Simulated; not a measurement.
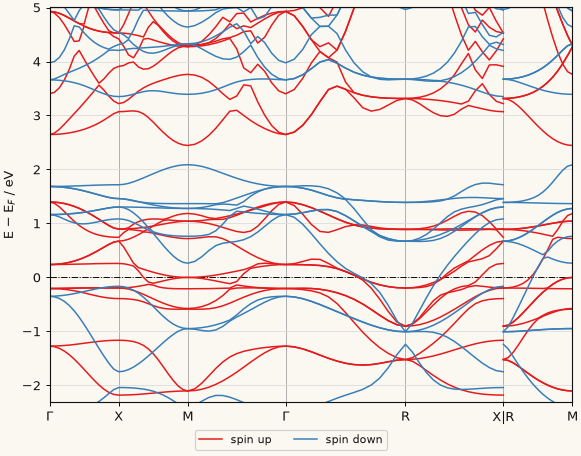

Band structure of Mg₃TiN, space group Pm-3m, 5 atoms in the cell. Level of theory: DFT PBE, scalar-relativistic, plane waves, PAW, spin-polarised, 8×8×8 k mesh. Energies are counted from the Fermi level.

A metal: 3 spin-up and 1 spin-down bands cross the Fermi level along this path. Bands cross the Fermi level on X–M, M–Γ, Γ–R, R–X and R–M, and not on Γ–X.

The structure is an invented one, so it need not be a known or stable phase.

Cost: the run behind this (3 SCF iterations) took 69 s on one thread of Intel Xeon 6975P-C (Granite Rapids). Shared host; development build.
